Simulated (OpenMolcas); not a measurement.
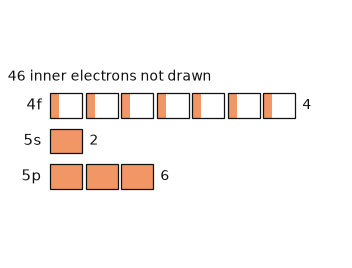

The outer shells of the leading configuration of the lowest level: a box for each of the 2l + 1 orbitals, shaded by the share of the shell that is filled, with the electron count at the right.

Multiconfigurational calculation for Pm³⁺ (part 1 of 2)

Pm³⁺, among 8 point charges of −1 e at 2.67 Å, square antiprism (D4d), axial distortion 0.95, whose field is part of the energies. Computed at this level: state-averaged CASSCF, active space 4 electrons in the shell 4f, basis ANO-RCC-VDZP, DKH2 scalar Hamiltonian, spin-orbit coupling by RASSI with atomic mean-field integrals (OpenMolcas).

Input:
```
&GATEWAY
Coord
1

Pm 0.0 0.0 0.0
Basis=ANO-RCC-VDZP
Group=NoSym
NoMove
AngMom=0.0 0.0 0.0
AMFI
XField
8 Angstrom 0
2.006600 0.831161 1.552942 -1.000000
-0.831161 2.006600 1.552942 -1.000000
-2.006600 -0.831161 1.552942 -1.000000
0.831161 -2.006600 1.552942 -1.000000
2.006600 -0.831161 -1.552942 -1.000000
0.831161 2.006600 -1.552942 -1.000000
-2.006600 0.831161 -1.552942 -1.000000
-0.831161 -2.006600 -1.552942 -1.000000
&SEWARD
&RASSCF
FileOrb=start.orb
Symmetry=1
Spin=5
nActEl=4 0 0
Inactive=27
Ras2=7
CIRoot=35 35 1
SDav=35
CIMx=300
Iter=120 100
PrWF=0.3
OrbListing=Nothing
MaxOrb=0
>>> COPY $Project.JobIph JOB001
&RASSCF
FileOrb=start.orb
Symmetry=1
Spin=3
nActEl=4 0 0
Inactive=27
Ras2=7
CIRoot=162 162 1
SDav=210
CIMx=300
Iter=120 100
PrWF=0.3
OrbListing=Nothing
MaxOrb=0
CIOnly
>>> COPY $Project.JobIph JOB002
&RASSCF
FileOrb=start.orb
Symmetry=1
Spin=1
nActEl=4 0 0
Inactive=27
Ras2=7
CIRoot=162 162 1
SDav=196
CIMx=300
Iter=120 100
PrWF=0.3
OrbListing=Nothing
MaxOrb=0
CIOnly
>>> COPY $Project.JobIph JOB003
&RASSI
NrOfJobIphs=3 32 106 31
1 2 3 4 5 6 7 8 9 10 11 12 13 14 15 16 17 18 19 20 21 22 23 24 25 26 27
28 29 30 31 32
1 2 3 4 5 6 7 8 9 10 11 12 13 14 15 16 17 18 19 20 21 22 23 24 25 26 27
28 29 30 31 32 33 34 35 36 37 38 39 40 41 42 43 44 45 46 47 48 49 50 51
52 53 54 55 56 57 58 59 60 61 62 63 64 65 66 67 68 69 70 71 72 73 74 75
76 77 78 79 80 81 82 83 84 85 86 87 88 89 90 91 92 93 94 95 96 97 98 99
100 101 102 103 104 105 106
1 2 3 4 5 6 7 8 9 10 11 12 13 14 15 16 17 18 19 20 21 22 23 24 25 26 27
28 29 30 31
IphNames
JOB001
JOB002
JOB003
EJob
SpinOrbit
DIPRint=1.0
SOCoupling=1000.0
Subsets=2
Property=9
'ANGMOM' 1 'ANGMOM' 2 'ANGMOM' 3 'MLTPL  1' 1 'MLTPL  1' 2 'MLTPL  1' 3
'AMFI' 1 'AMFI' 2 'AMFI' 3
SOProperty=3
'ANGMOM' 1 'ANGMOM' 2 'ANGMOM' 3
```

The file start.orb holds starting orbitals from an earlier step. A driver script formed the levels outside the program, from RASSI's spin-orbit matrix and the active-space energies, averaged over the components of each term or state.

Launched with:
```bash
OMP_NUM_THREADS=1 MOLCAS_MEM=2252 MOLCAS_PROJECT=a pymolcas a.inp > a.log  # once for each step of the input, in one work folder
```

The program's output (extracts):
```
--- SEWARD ---
Basis set label: PM.ANO-RCC...7S6P4D2F1G.

      Electronic valence basis set:
      ------------------
      Associated Effective Charge  61.000000 au
      Associated Actual Charge     61.000000 au
      Nuclear Model: Point charge

      Shell  nPrim  nBasis  Cartesian Spherical Contaminant
         s      25       7        X
         p      22       6        X
         d      15       4                 X
         f      11       2                 X
         g       4       1                 X
                  Relativistic Douglas-Kroll-Hess integrals:
                    - DKH order of Hamiltonian: 2
                    - DKH order of Properties : 0
                  Atomic mean-field integrals
--- RASSCF ---
Wave function specifications:
      -----------------------------

      Number of closed shell electrons          54
      Number of electrons in active shells       4
      Max number of holes in RAS1 space          0
      Max nr of electrons in RAS3 space          0
      Number of inactive orbitals               27
      Number of active orbitals                  7
      Number of secondary orbitals              34
      Spin quantum number                      2.0
      State symmetry                             1
Orbital specifications:
      -----------------------

      Symmetry species                           1
                                                 a
      Frozen orbitals                            0
      Inactive orbitals                         27
      Active orbitals                            7
      RAS1 orbitals                              0
      RAS2 orbitals                              7
      RAS3 orbitals                              0
      Secondary orbitals                        34
      Deleted orbitals                           0
      Number of basis functions                 68
      Number of CSFs                            35
      Number of root(s) required                35
      Iter CI   SX   CI       RASSCF       Energy    max ROT     max BLB   max BLB  Level Ln srch  Step   QN
          iter iter root      energy       change     param      element    value   shift minimum  type update
 Nr of preliminary CI iterations:   1
      Total energies have been shifted. Add               -10000.00 au
        1   1    8    0   -15.44083004    0.00E+00  -1.01E-01*  27  42 1 -2.85E-01*  0.12   0.00    SX    NO
        2   1    9    0   -15.55808211   -1.17E-01* -5.56E-02   21  45 1 -1.24E-01*  0.52   0.00    SX    NO
        3   1    8    0   -15.58124198   -2.32E-02* -2.03E-02   22  46 1  4.75E-02*  0.35   0.00    SX    NO
        4   1    8    0   -15.58446389   -3.22E-03* -1.08E-02   21  45 1 -2.21E-02*  0.42   0.00    SX    NO
        5   1    7    0   -15.58521559   -7.52E-04* -3.11E-03   22  46 1  1.03E-02*  0.39   0.69    QN   YES
        6   1    6    0   -15.58540746   -1.92E-04*  1.57E-04   27  39 1  5.66E-04*  0.40   1.01    QN   YES
        7   1    5    0   -15.58540789   -4.29E-07*  6.48E-05   27  39 1  1.75E-04*  0.40   1.41    LS   YES
        8   1    5    0   -15.58540793   -4.00E-08*  2.60E-05   17  41 1 -7.27E-05   0.40   1.00    QN   YES
        9   1    4    0   -15.58540793   -7.83E-09   9.27E-06   27  31 1 -1.09E-05   0.40   1.07    QN   YES
      Convergence after  9 iterations
       10   1    4    0   -15.58540793   -2.67E-10   9.27E-06   27  31 1 -4.38E-06   0.40   1.07    QN   YES
      Natural orbitals and occupation numbers for root  1
      sym 1:   0.719656   0.334444   0.838170   0.215459   0.838170   0.334444   0.719656
      Natural orbitals and occupation numbers for root  2
      sym 1:   0.413122   0.586878   0.964572   0.231274   0.768726   0.422216   0.613212
      Natural orbitals and occupation numbers for root  3
      sym 1:   0.964572   0.231274   0.413122   0.586878   0.613212   0.422216   0.768726
::    RASSCF root number  1 Total energy: -10015.65482491
::    RASSCF root number  2 Total energy: -10015.65476218
::    RASSCF root number  3 Total energy: -10015.65476218
::    RASSCF root number  4 Total energy: -10015.65473119
::    RASSCF root number  5 Total energy: -10015.65473119
::    RASSCF root number  6 Total energy: -10015.65460686
::    RASSCF root number  7 Total energy: -10015.65460686
::    RASSCF root number  8 Total energy: -10015.65448828
::    RASSCF root number  9 Total energy: -10015.65448828
::    RASSCF root number 10 Total energy: -10015.65444489
::    RASSCF root number 11 Total energy: -10015.65444489
::    RASSCF root number 12 Total energy: -10015.65438089
::    RASSCF root number 13 Total energy: -10015.65438080
::    RASSCF root number 14 Total energy: -10015.58557387
::    RASSCF root number 15 Total energy: -10015.58555567
::    RASSCF root number 16 Total energy: -10015.58555567
::    RASSCF root number 17 Total energy: -10015.58543922
::    RASSCF root number 18 Total energy: -10015.58543922
::    RASSCF root number 19 Total energy: -10015.58541382
::    RASSCF root number 20 Total energy: -10015.58514637
::    RASSCF root number 21 Total energy: -10015.58514637
::    RASSCF root number 22 Total energy: -10015.54626790
::    RASSCF root number 23 Total energy: -10015.54626790
::    RASSCF root number 24 Total energy: -10015.54604462
::    RASSCF root number 25 Total energy: -10015.54604462
::    RASSCF root number 26 Total energy: -10015.54571378
::    RASSCF root number 27 Total energy: -10015.54571378
::    RASSCF root number 28 Total energy: -10015.54562404
::    RASSCF root number 29 Total energy: -10015.54562399
::    RASSCF root number 30 Total energy: -10015.54557391
--- RASSCF ---
Wave function specifications:
      -----------------------------

      Number of closed shell electrons          54
      Number of electrons in active shells       4
      Max number of holes in RAS1 space          0
      Max nr of electrons in RAS3 space          0
      Number of inactive orbitals               27
      Number of active orbitals                  7
      Number of secondary orbitals              34
      Spin quantum number                      1.0
      State symmetry                             1
Orbital specifications:
      -----------------------

      Symmetry species                           1
                                                 a
      Frozen orbitals                            0
      Inactive orbitals                         27
      Active orbitals                            7
      RAS1 orbitals                              0
      RAS2 orbitals                              7
      RAS3 orbitals                              0
      Secondary orbitals                        34
      Deleted orbitals                           0
      Number of basis functions                 68
      Number of CSFs                           210
      Number of root(s) required               162
      Iter CI   SX   CI       RASSCF       Energy    max ROT     max BLB   max BLB  Level Ln srch  Step   QN
          iter iter root      energy       change     param      element    value   shift minimum  type update
 Nr of preliminary CI iterations:   1
        1   1    0    0-10015.49123763    0.00E+00   0.00E+00   34  59 1 -7.33E-03*  0.00   0.00    SX    NO
      Natural orbitals and occupation numbers for root  1
      sym 1:   0.580999   0.563350   0.572088   0.567369   0.571846   0.563350   0.580998
      Natural orbitals and occupation numbers for root  2
      sym 1:   0.580998   0.563350   0.571846   0.567369   0.572088   0.563350   0.580999
      Natural orbitals and occupation numbers for root  3
      sym 1:   0.568780   0.574054   0.555089   0.604156   0.555089   0.574054   0.568780
::    RASSCF root number  1 Total energy: -10015.57207970
::    RASSCF root number  2 Total energy: -10015.57207970
::    RASSCF root number  3 Total energy: -10015.57206586
::    RASSCF root number  4 Total energy: -10015.57206567
::    RASSCF root number  5 Total energy: -10015.57205939
::    RASSCF root number  6 Total energy: -10015.57205939
::    RASSCF root number  7 Total energy: -10015.57203581
::    RASSCF root number  8 Total energy: -10015.57203581
::    RASSCF root number  9 Total energy: -10015.57200443
::    RASSCF root number 10 Total energy: -10015.57200443
::    RASSCF root number 11 Total energy: -10015.57198244
::    RASSCF root number 12 Total energy: -10015.57198244
::    RASSCF root number 13 Total energy: -10015.57198200
::    RASSCF root number 14 Total energy: -10015.57198200
::    RASSCF root number 15 Total energy: -10015.57197407
::    RASSCF root number 16 Total energy: -10015.54932287
::    RASSCF root number 17 Total energy: -10015.54922914
::    RASSCF root number 18 Total energy: -10015.54922914
::    RASSCF root number 19 Total energy: -10015.54921273
::    RASSCF root number 20 Total energy: -10015.54921273
::    RASSCF root number 21 Total energy: -10015.54899470
::    RASSCF root number 22 Total energy: -10015.54899470
::    RASSCF root number 23 Total energy: -10015.54875899
::    RASSCF root number 24 Total energy: -10015.54875899
::    RASSCF root number 25 Total energy: -10015.54875084
::    RASSCF root number 26 Total energy: -10015.54875062
::    RASSCF root number 27 Total energy: -10015.54054268
::    RASSCF root number 28 Total energy: -10015.54045619
::    RASSCF root number 29 Total energy: -10015.54045619
::    RASSCF root number 30 Total energy: -10015.54037100
--- RASSCF ---
Wave function specifications:
      -----------------------------

      Number of closed shell electrons          54
      Number of electrons in active shells       4
      Max number of holes in RAS1 space          0
      Max nr of electrons in RAS3 space          0
      Number of inactive orbitals               27
      Number of active orbitals                  7
      Number of secondary orbitals              34
      Spin quantum number                      0.0
      State symmetry                             1
Orbital specifications:
      -----------------------

      Symmetry species                           1
                                                 a
      Frozen orbitals                            0
      Inactive orbitals                         27
      Active orbitals                            7
      RAS1 orbitals                              0
      RAS2 orbitals                              7
      RAS3 orbitals                              0
      Secondary orbitals                        34
      Deleted orbitals                           0
      Number of basis functions                 68
      Number of CSFs                           196
      Number of root(s) required               162
      Iter CI   SX   CI       RASSCF       Energy    max ROT     max BLB   max BLB  Level Ln srch  Step   QN
          iter iter root      energy       change     param      element    value   shift minimum  type update
 Nr of preliminary CI iterations:   1
        1   1    0    0-10015.42142915    0.00E+00   0.00E+00   34  59 1 -1.30E-02*  0.00   0.00    SX    NO
      Natural orbitals and occupation numbers for root  1
      sym 1:   0.781329   0.504983   0.646047   0.135282   0.646047   0.504983   0.781329
      Natural orbitals and occupation numbers for root  2
      sym 1:   0.781329   0.504983   0.646047   0.135282   0.646047   0.504983   0.781329
      Natural orbitals and occupation numbers for root  3
      sym 1:   0.551320   0.462068   0.842647   0.287930   0.842647   0.462068   0.551320
::    RASSCF root number  1 Total energy: -10015.52168471
::    RASSCF root number  2 Total energy: -10015.52168471
::    RASSCF root number  3 Total energy: -10015.52156600
::    RASSCF root number  4 Total energy: -10015.52156584
::    RASSCF root number  5 Total energy: -10015.52155770
::    RASSCF root number  6 Total energy: -10015.52155770
::    RASSCF root number  7 Total energy: -10015.52155350
::    RASSCF root number  8 Total energy: -10015.52155350
::    RASSCF root number  9 Total energy: -10015.52154889
::    RASSCF root number 10 Total energy: -10015.52154889
::    RASSCF root number 11 Total energy: -10015.52153777
::    RASSCF root number 12 Total energy: -10015.52153777
::    RASSCF root number 13 Total energy: -10015.52152947
::    RASSCF root number 14 Total energy: -10015.52152947
::    RASSCF root number 15 Total energy: -10015.52150774
::    RASSCF root number 16 Total energy: -10015.52150774
::    RASSCF root number 17 Total energy: -10015.52149917
::    RASSCF root number 18 Total energy: -10015.50657097
::    RASSCF root number 19 Total energy: -10015.50657097
::    RASSCF root number 20 Total energy: -10015.50648663
::    RASSCF root number 21 Total energy: -10015.50648663
::    RASSCF root number 22 Total energy: -10015.50646778
::    RASSCF root number 23 Total energy: -10015.49537835
::    RASSCF root number 24 Total energy: -10015.49519842
::    RASSCF root number 25 Total energy: -10015.49519803
::    RASSCF root number 26 Total energy: -10015.49517441
::    RASSCF root number 27 Total energy: -10015.49517441
::    RASSCF root number 28 Total energy: -10015.49469737
::    RASSCF root number 29 Total energy: -10015.49469737
::    RASSCF root number 30 Total energy: -10015.49440386
```

(Continued in part 2.) Outcome of the run: converged.

Cost: the OpenMolcas run behind this took 68 s of wall time on one thread of Arm Neoverse V2. The host was shared with other jobs.
